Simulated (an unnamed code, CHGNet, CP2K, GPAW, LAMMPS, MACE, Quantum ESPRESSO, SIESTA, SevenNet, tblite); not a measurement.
# Running amorphous 71GeO2-29Lu2O3 (mol %) (61 atoms) with CP2K

How do the settings of CP2K change the result for amorphous 71GeO2-29Lu2O3 (mol %) (61 atoms)? A plane-wave run serves as the yardstick.

Program: CP2K 2026.2. Level of theory: the method is named at each step. Results are calculated unless marked as measured.

### 1. Starting point

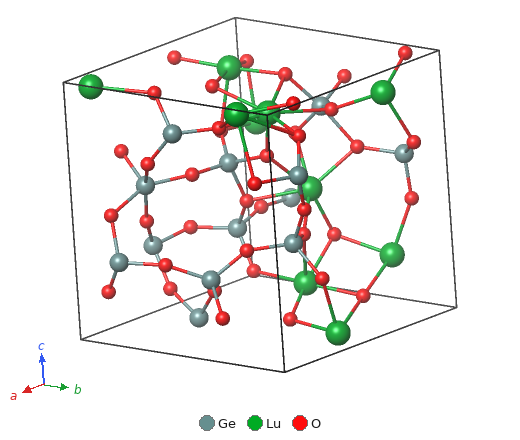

The starting structure, seen slightly off an axis (germanium teal, lutetium green, oxygen red). Some periodic images of atoms are drawn too.

The cell holds 61 atoms: 12 Ge, 10 Lu and 39 O. Cell: a = 9.737 Å, b = 9.737 Å, c = 9.737 Å, α = 90.0°, β = 90.0°, γ = 90.0°. 61 atoms (12 Ge, 10 Er, 39 O) placed at random at 5.59 g/cm³, melted at 5000 K for 10 ps at fixed volume with the Morse and Coulomb pair potential with partial charges (Pedone, Malavasi, Menziani, Cormack and Segre, J. Phys. Chem. B 110, 11780 (2006)). Quenched from 5000 K to 300 K at 20 K/ps and fixed volume, held 10 ps at zero pressure, then minimised at fixed cell. Then Er was replaced by Lu and the cell scaled by 1.003 (the potential has no terms for the new elements, so the cell is a start for a DFT relaxation).

The yardstick, on the same geometry:

- method: Kohn-Sham DFT, PBE, SSSP efficiency 1.3.0 pseudopotentials, plane waves (Quantum ESPRESSO 7.5); sssp-pbe-1.3.0-efficiency, cutoffs 60/480 Ry, Γ point
- r.m.s. force component: 0.864 eV/Å
- longest force: 2.701 eV/Å
- pressure: 0.6197 GPa
- gap (highest filled to lowest empty level): 2.063 eV
- time: 3.4 min on 4 MPI ranks of Arm Neoverse V2, shared host
- CPU time: 14 min

### 2. PBE, DZVP-MOLOPT-SR, 600/50 Ry, diagonalisation

Method: Kohn-Sham DFT, PBE, GTH-PBE pseudopotentials, Gaussian and plane waves, DZVP-MOLOPT-SR-GTH, diagonalisation.

File input.inp:

```
&GLOBAL
  PROJECT cell
  RUN_TYPE ENERGY_FORCE
  PRINT_LEVEL LOW
&END GLOBAL
&FORCE_EVAL
  METHOD QS
  STRESS_TENSOR ANALYTICAL
  &DFT
    BASIS_SET_FILE_NAME BASIS_MOLOPT
    BASIS_SET_FILE_NAME BASIS_MOLOPT_UCL
    POTENTIAL_FILE_NAME GTH_POTENTIALS
    &MGRID
      CUTOFF 600
      REL_CUTOFF 50
      NGRIDS 5
    &END MGRID
    &QS
      EPS_DEFAULT 1.0E-12
    &END QS
    &SCF
      SCF_GUESS ATOMIC
      EPS_SCF 1.0E-06
      MAX_SCF 200
      ADDED_MOS 14
      &DIAGONALIZATION
        ALGORITHM STANDARD
      &END DIAGONALIZATION
      &SMEAR ON
        METHOD FERMI_DIRAC
        ELECTRONIC_TEMPERATURE [K] 580
      &END SMEAR
      &MIXING
        METHOD BROYDEN_MIXING
        ALPHA 0.3
        NBROYDEN 8
      &END MIXING
      &PRINT
        &RESTART OFF
        &END RESTART
      &END PRINT
    &END SCF
    &XC
      &XC_FUNCTIONAL PBE
      &END XC_FUNCTIONAL
    &END XC
    &PRINT
      &MULLIKEN ON
      &END MULLIKEN
      &LOWDIN ON
      &END LOWDIN
      &MO ON
        EIGENVALUES T
        OCCUPATION_NUMBERS T
        MO_INDEX_RANGE 255 278
        &EACH
          QS_SCF 0
        &END EACH
        ADD_LAST NUMERIC
      &END MO
    &END PRINT
  &END DFT
  &SUBSYS
    &CELL
      A 9.73719 0.00000 0.00000
      B 0.00000 9.73719 0.00000
      C 0.00000 0.00000 9.73719
    &END CELL
    &TOPOLOGY
      COORD_FILE_NAME structure.xyz
      COORD_FILE_FORMAT XYZ
    &END TOPOLOGY
    &KIND Ge
      BASIS_SET DZVP-MOLOPT-SR-GTH-q4
      POTENTIAL GTH-PBE-q4
    &END KIND
    &KIND Lu
      BASIS_SET DZVP-MOLOPT-SR-GTH-q25
      POTENTIAL GTH-PBE-q25
    &END KIND
    &KIND O
      BASIS_SET DZVP-MOLOPT-SR-GTH-q6
      POTENTIAL GTH-PBE-q6
    &END KIND
  &END SUBSYS
  &PRINT
    &FORCES ON
    &END FORCES
    &STRESS_TENSOR ON
    &END STRESS_TENSOR
  &END PRINT
&END FORCE_EVAL
```

File structure.xyz:

```xyz
61

Ge 8.00796 4.97181 2.45543
Ge 9.69912 2.07276 3.17491
Ge 8.52150 4.03344 7.99774
Ge 0.29134 7.96142 5.67600
Ge 3.34443 2.33634 2.90655
Ge 6.03131 0.55823 2.69934
Ge 4.61017 3.23469 5.81057
Ge 5.85974 7.19267 3.58007
Ge 6.47669 2.92671 0.37819
Ge 7.68576 1.82923 5.55292
Ge 1.76681 5.39791 7.51945
Ge 6.83658 8.51079 6.56092
Lu 2.70168 5.40765 4.62692
Lu 8.29209 6.99802 9.05130
Lu 1.30176 1.80975 6.34543
Lu 3.28202 2.41424 8.97224
Lu 9.01732 0.68433 9.47857
Lu 5.21641 8.49482 0.19182
Lu 3.40743 5.52469 1.25464
Lu 2.21833 8.82676 8.58178
Lu 0.78151 7.48108 1.90537
Lu 5.03637 5.67795 8.12208
O 6.26033 1.45182 1.23283
O 7.29647 0.43905 6.57182
O 5.81349 7.77086 7.70747
O 4.37589 0.98560 3.03722
O 5.97377 8.57233 2.45260
O 1.20751 1.46155 8.58002
O 9.31450 1.12796 1.84267
O 8.05266 2.89156 9.28188
O 1.16924 6.48877 5.96870
O 6.79821 4.04931 1.62046
O 3.88378 3.35115 4.20101
O 5.30979 6.31058 0.45239
O 0.28287 8.33650 9.52881
O 6.13365 8.07271 5.04825
O 5.35136 3.35096 8.91508
O 1.15980 9.22716 6.49091
O 2.67675 4.56557 8.84867
O 7.36521 8.96630 9.48334
O 8.69258 2.89243 6.75138
O 1.71491 5.57191 2.67052
O 2.82651 6.81029 7.84224
O 7.00338 1.18093 3.94337
O 3.89400 0.33467 9.24741
O 8.49073 7.82296 6.58370
O 8.95919 3.65456 3.08757
O 1.69797 2.10946 3.27121
O 7.29724 5.22936 8.05480
O 4.35671 6.39928 3.44677
O 0.21928 8.11410 3.98319
O 7.13746 6.03784 3.48475
O 8.74302 6.05653 1.32066
O 0.11022 5.17064 8.20631
O 4.35983 4.88340 6.22752
O 3.54268 3.16352 1.44227
[... 1 atom lines left out ...]
O 2.81434 7.72568 0.89446
O 9.35491 1.53760 4.79508
O 1.74490 4.04483 6.32908
O 6.26812 2.88474 5.74153
```

Run with:

```console
$ OMP_NUM_THREADS=2 cp2k.psmp -i input.inp > output.txt
```

Numbers of over 12 decimals in the logs are rounded to 6 here.

The program printed:

```text
CP2K| version string:                                       CP2K version 2026.2
 CP2K| Input file name                                                 input.inp
 GLOBAL| Basis set file name                                        BASIS_MOLOPT
 GLOBAL| Potential file name                                      GTH_POTENTIALS
 GLOBAL| Run type                                                   ENERGY_FORCE
 GLOBAL| Total number of message passing processes                             1
 GLOBAL| Number of threads for this process                                    2
 TOTAL NUMBERS AND MAXIMUM NUMBERS
  Total number of            - Atomic kinds:                                   3
                             - Atoms:                                         61
                             - Shell sets:                                    61
                             - Shells:                                       355
                             - Primitive Cartesian functions:                313
                             - Cartesian basis functions:                   1274
                             - Spherical basis functions:                   1083
  Maximum angular momentum of- Orbital basis functions:                        4
                             - Local part of the GTH pseudopotential:          2
                             - Non-local part of the GTH pseudopotential:      4
 SCF PARAMETERS         Density guess:                                    ATOMIC
                        max_scf:                                             200
                        eps_scf:                                        1.00E-06
                        added MOs                                        14    0
                        Mixing method:                            BROYDEN_MIXING
                                                charge density mixing in g-space
                        Smear method:                                FERMI_DIRAC
                        Electronic temperature [K]:                        580.0
                        Electronic temperature [a.u.]:                  1.84E-03
                        Accuracy threshold:                             1.00E-10
 Extrapolation method: initial_guess
 Number of electrons:                                                        532
 Number of occupied orbitals:                                                266
 Number of molecular orbitals:                                               280
 Number of orbital functions:                                               1083
 Number of independent orbital functions:                                   1083
 SCF WAVEFUNCTION OPTIMIZATION
  Step     Update method      Convergence         Total energy    Change
     1 NoMix/Diag. 0.30E+00    2.43166157     -3302.4145231094 -3.30E+03
     2 Broy./Diag. 0.30E+00    0.36045233     -3241.1296705076  6.13E+01
     3 Broy./Diag. 0.30E+00    0.08369497     -3295.0681723491 -5.39E+01
     4 Broy./Diag. 0.30E+00    0.02709606     -3303.3008663982 -8.23E+00
     5 Broy./Diag. 0.30E+00    0.03048466     -3301.3216441470  1.98E+00
     6 Broy./Diag. 0.30E+00    0.00938997     -3302.2887376634 -9.67E-01
     7 Broy./Diag. 0.30E+00    0.00204998     -3301.6897958640  5.99E-01
[...]
14 Broy./Diag. 0.30E+00    0.00000351     -3301.8093928696 -5.29E-04
    15 Broy./Diag. 0.30E+00    0.00000265     -3301.8093995227 -6.65E-06
    16 Broy./Diag. 0.30E+00    0.00000050     -3301.8093127394  8.68E-05
  *** SCF run converged in    16 steps ***
  Electronic density on regular grids:       -531.9999999991        0.0000000009
  Core density on regular grids:              531.9999999996       -0.0000000004
  Total charge density on r-space grids:        0.0000000006
  Total charge density g-space grids:           0.0000000006
  Overlap energy of the core charge distribution:               1.20885e-05
  Self energy of the core charge distribution:              -5273.611686
  Core Hamiltonian energy:                                   1488.474213
  Hartree energy:                                             869.074843
  Exchange-correlation energy:                               -385.746695
  Electronic entropic energy:                                  -3.0902e-10
  Fermi energy:                                                 0.167233
  Total energy:                                             -3301.809313
  Total energy (extrapolated to T->0):                      -3301.809313
 MO| EIGENVALUES AND OCCUPATION NUMBERS
 MO|
 MO|  Index      Eigenvalue [a.u.]        Eigenvalue [eV]             Occupation
 MO|    255               0.097002               2.639570               2.000000
 MO|    256               0.097868               2.663111               2.000000
 MO|    257               0.098370               2.676789               2.000000
 MO|    258               0.100447               2.733308               2.000000
 MO|    259               0.102465               2.788215               2.000000
 MO|    260               0.108166               2.943354               2.000000
[...]
MO|    276               0.308041               8.382227               0.000000
 MO|    277               0.311513               8.476713               0.000000
 MO|    278               0.313865               8.540688               0.000000
 MO| Sum:                                                             532.000000
 MO| E(Fermi):            0.167233 a.u.          4.550640 eV
 !-----------------------------------------------------------------------------!
                     Mulliken Population Analysis
 #  Atom  Element  Kind  Atomic population                           Net charge
       1     Ge       1          2.510236                              1.489764
       2     Ge       1          2.517268                              1.482732
       3     Ge       1          2.452896                              1.547104
       4     Ge       1          2.545235                              1.454765
       5     Ge       1          2.549577                              1.450423
       6     Ge       1          2.524486                              1.475514
[...]
# Total charge                            532.000000                 -0.000000
 !-----------------------------------------------------------------------------!
 LOWDIN POPULATION ANALYSIS
 #  Atom  Element  Kind  Atomic population                           Net charge
[...]
59     O        3          6.397933                             -0.397933
      60     O        3          6.264494                             -0.264494
      61     O        3          6.589860                             -0.589860
 # Total charge                            532.000000                 -0.000000
 ENERGY| Total FORCE_EVAL ( QS ) energy [hartree]          -3301.809283
 FORCES| Atomic forces [hartree/bohr]
 FORCES|   Atom     x               y               z               |f|
 FORCES|      1 -2.40798393E-03 -1.62893425E-02 -2.33823663E-02   2.85985335E-02
 FORCES|      2 -1.43006770E-02  1.01564740E-02 -3.08959518E-02   3.55277802E-02
 FORCES|      3 -1.32555876E-02  1.19665395E-02  4.89690140E-04   1.78647269E-02
 FORCES|      4  2.00165435E-03  5.16907213E-03 -1.47800290E-02   1.57852838E-02
 FORCES|      5  1.64441365E-02 -1.57482232E-03 -1.46335639E-02   2.20687762E-02
 FORCES|      6  5.52628282E-03  3.97709171E-02  4.00037318E-02   5.66794867E-02
[...]
FORCES|     59  8.45333817E-03 -3.97974370E-03  3.02232561E-02   3.16345143E-02
 FORCES|     60  2.83956959E-03 -9.67163712E-03 -1.85314950E-02   2.10954978E-02
 FORCES|     61  2.54378849E-02  1.45060859E-02  4.97413341E-03   2.97027696E-02
 FORCES| Sum    -6.79234958E-03  5.87561905E-02  1.46058505E-02
 FORCES| Total atomic force                                       6.09241890E-02
 STRESS| Analytical stress tensor [bar]
 STRESS|                        x                   y                   z
 STRESS|      x        1.11848854555E+04  -1.27251678259E+04   5.36165504900E+03
 STRESS|      y       -1.27251678259E+04  -2.64263524896E+03   9.94641826017E+03
 STRESS|      z        5.36165504900E+03   9.94641826017E+03   2.65218092574E+04
 STRESS| 1/3 Trace                                             1.16880198213E+04
```

Banners, paths, timers and routine set-up lines are dropped from the logs unmarked, and long logs keep their key lines alone; longer cuts are marked.

Against the reference:

```yaml
r_m_s_force_component: 0.9267 eV/Å
r_m_s_difference_of_force_components: 212.9 meV/Å
longest_difference_of_force_vectors: 1078 meV/Å
force_difference_over_r_m_s_force: 24.64 %
slope_of_forces_against_the_reference_s: 1.045
correlation_of_force_components: 0.9743
spacing_of_highest_filled_and_lowest_empty_level: 2.003 eV
gap_difference: -0.0602 eV
pressure: 1.169 GPa
pressure_difference: 0.5491 GPa
```

Length of the force difference by element (eV/Å):

| element | atoms | mean | most |
| --- | --- | --- | --- |
| Ge | 12 | 0.16 | 0.26 |
| Lu | 10 | 0.81 | 1.1 |
| O | 39 | 0.13 | 0.31 |

Levels nearest the highest filled one (eV from it): -0.91, -0.89, -0.87, -0.82, -0.76, -0.61, -0.51, -0.48, -0.45, -0.29, -0.27, 0.00, 2.00, 3.66, 3.83, 4.02, 4.22, 4.33, 4.52, 4.61, 4.62, 4.83, 4.93, 4.99.

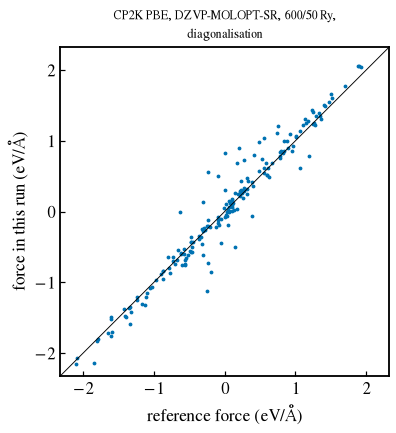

Force components against those of the reference; the line marks equality.

A closer look about O56, picked at random: 9 atoms, nearest first, numbered in the order of the input, with positions taken from that point.

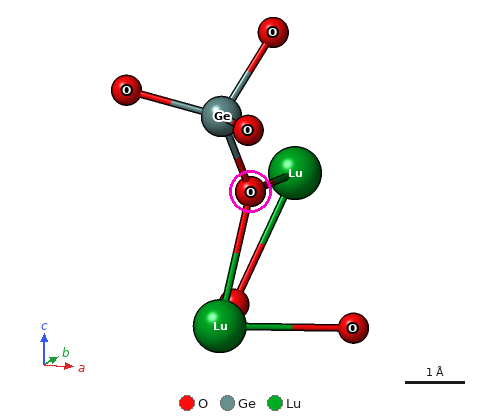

The atoms of the table, within 2.9 Å (arrows a, b, c point along x, y, z); some may hide others; the central atom is ringed.

```
atom      x      y      z  distance (Å)  bonds  Mulliken charge (e)     Fx     Fy  Fz (eV/Å)
 O56   0.00   0.00   0.00          0.00      3                -0.66  -0.11   1.07      -1.83
 Ge5  -0.20  -0.83   1.46          1.69      4                 1.45   0.85  -0.08      -0.75
Lu16  -0.26  -0.75  -2.21          2.35      6                 0.69   0.48   0.14       0.73
Lu19  -0.14   2.36  -0.19          2.37      6                 0.79  -0.85   1.21       0.30
 O33   0.34   0.19   2.76          2.79      3                -0.73  -0.62   2.05      -0.19
 O48  -1.84  -1.05   1.83          2.80      2                -0.74  -0.43  -0.57       1.39
 O26   0.83  -2.18   1.59          2.83      2                -0.72  -0.87  -1.81       0.57
 O39  -0.87   1.40  -2.33          2.85      4                -0.63   1.40  -0.65       1.67
 O37   1.81   0.19  -2.26          2.90      3                -0.63  -1.48   0.32      -0.64
```

Forces lie 25 % from the reference's.

The difference per atom is largest on Lu (0.81 eV/Å on average, against 0.16 on Ge). The forces add up to 3.1 eV/Å instead of zero, usually a sign of too coarse a grid.

### 3. PBE, SZV-MOLOPT-SR, 600/50 Ry, diagonalisation

Method: Kohn-Sham DFT, PBE, GTH-PBE pseudopotentials, Gaussian and plane waves, SZV-MOLOPT-SR-GTH, diagonalisation.

Changes to input.inp since step 2:

```diff
@@ -73,3 +73,3 @@
     &KIND Ge
-      BASIS_SET DZVP-MOLOPT-SR-GTH-q4
+      BASIS_SET SZV-MOLOPT-SR-GTH-q4
       POTENTIAL GTH-PBE-q4
@@ -77,3 +77,3 @@
     &KIND Lu
-      BASIS_SET DZVP-MOLOPT-SR-GTH-q25
+      BASIS_SET SZV-MOLOPT-SR-GTH-q25
       POTENTIAL GTH-PBE-q25
@@ -81,3 +81,3 @@
     &KIND O
-      BASIS_SET DZVP-MOLOPT-SR-GTH-q6
+      BASIS_SET SZV-MOLOPT-SR-GTH-q6
       POTENTIAL GTH-PBE-q6
```

structure.xyz is that of step 2.

Run with:

```console
$ OMP_NUM_THREADS=1 cp2k.psmp -i input.inp > output.txt
```

The program printed:

```text
CP2K| version string:                                       CP2K version 2026.2
 CP2K| Input file name                                                 input.inp
 GLOBAL| Basis set file name                                        BASIS_MOLOPT
 GLOBAL| Potential file name                                      GTH_POTENTIALS
 GLOBAL| Run type                                                   ENERGY_FORCE
 GLOBAL| Total number of message passing processes                             1
 GLOBAL| Number of threads for this process                                    1
 TOTAL NUMBERS AND MAXIMUM NUMBERS
  Total number of            - Atomic kinds:                                   3
                             - Atoms:                                         61
[... lines left out ...]
                        Smear method:                                FERMI_DIRAC
[... lines left out ...]
 Number of electrons:                                                        532
[... lines left out ...]
  Step     Update method    Convergence         Total energy    Change
[... lines left out ...]
  *** SCF run converged in    17 steps ***
[... lines left out ...]
  Fermi energy:                                                 0.221859
  Total energy:                                             -3299.337010
  Total energy (extrapolated to T->0):                      -3299.337010
[... lines left out ...]
 MO| E(Fermi):            0.221859 a.u.          6.037078 eV
[... lines left out ...]
       1     Ge       1          2.482246                              1.517754
       2     Ge       1          2.496039                              1.503961
       3     Ge       1          2.554658                              1.445342
[...]
# Total charge                            532.000000                 -0.000000
 !-----------------------------------------------------------------------------!
 LOWDIN POPULATION ANALYSIS
 #  Atom  Element  Kind  Atomic population                           Net charge
[...]
60     O        3          6.635801                             -0.635801
      61     O        3          6.636924                             -0.636924
 # Total charge                            532.000000                 -0.000000
 ENERGY| Total FORCE_EVAL ( QS ) energy [hartree]          -3299.336963
 FORCES| Atomic forces [hartree/bohr]
 FORCES|   Atom     x               y               z               |f|
 FORCES|      1  1.47324426E-03 -2.51880813E-02 -1.09892434E-02   2.75204171E-02
 FORCES|      2 -4.15178617E-03  1.85450829E-02 -2.81923149E-02   3.39994713E-02
 FORCES|      3 -4.38861591E-03  1.16909384E-02  1.07650323E-03   1.25338282E-02
[...]
FORCES|     60  4.08576565E-03 -3.43988680E-02 -3.73886921E-02   5.09694997E-02
 FORCES|     61  3.31946067E-02  1.55768047E-02  5.36795755E-03   3.70585176E-02
 FORCES| Sum    -5.05921722E-03  6.00565453E-02  1.32203996E-02
 FORCES| Total atomic force                                       6.17022146E-02
 STRESS| Analytical stress tensor [bar]
 STRESS|                        x                   y                   z
 STRESS|      x        4.85439694130E+04  -1.21335887301E+04   3.48690617930E+03
 STRESS|      y       -1.21335887301E+04   3.57047472414E+04   8.62991719636E+03
 STRESS|      z        3.48690617930E+03   8.62991719636E+03   6.05414563456E+04
 STRESS| 1/3 Trace                                             4.82633910000E+04
```

Numbers from this run, and their distance from the reference:

* r.m.s. force component: 1.468 eV/Å
* r.m.s. difference of force components: 694.8 meV/Å
* longest difference of force vectors: 2561 meV/Å
* force difference over r.m.s. force: 80.41 %
* slope of forces against the reference's: 1.619
* correlation of force components: 0.9533
* gap (highest filled to lowest empty level): 1.501 eV
* gap difference: -0.5617 eV
* pressure: 4.826 GPa
* pressure difference: 4.207 GPa

This is a coarse setting, run to see what it loses.

Against the first run (25 %), the force difference from the reference is 80 %, with 374 basis functions against 1083: the smaller basis costs accuracy.

The forces add up to 3.2 eV/Å instead of zero, usually a sign of too coarse a grid.

(Continued in part 2 of 4.)

[Also dropped from logs without a mark: logging warnings of Python, and SIESTA's first energy breakdown and zero terms.]

[Logs are printed without paths, hosts, clocks, repeated set-up lines and the standing remarks that a program may print on its own settings, such as how far it seeks lower states.]

[Hosts, paths, dates, database ids (printed as entryN), source tags and the programs' standing remarks are cut or masked in the printed files.]
